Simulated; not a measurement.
# Which axis? Three views of MoGe₂

MoGe₂ (space group Pnma, No. 62); a = 6.322 Å, b = 3.434 Å and c = 8.550 Å. This is the relaxed structure, by PBEsol.

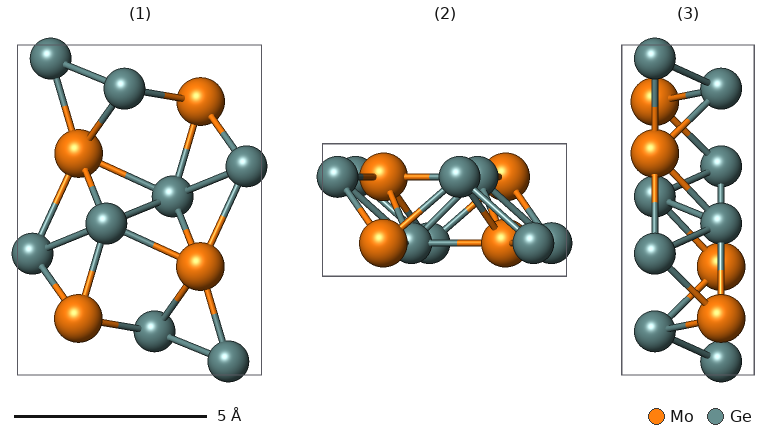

**Panel (1) looks down which axis?** Down b: its outline is spanned by a and c (6.32 by 8.55 Å), which the scale bar confirms.

**Panel (2) looks down which axis?** Down c: its outline is spanned by a and b (6.32 by 3.43 Å), which the scale bar confirms.

**Panel (3) looks down which axis?** Down a: its outline is spanned by b and c (3.43 by 8.55 Å), which the scale bar confirms.

The run says nothing on whether this crystal structure is the stable one.

Measured cost: 97 s on 4 threads of Arm Neoverse V2, shared host (cell relaxation, PBEsol, Ge2Mo, 12 atoms, k-mesh 6×11×5, cutoff 420 eV).
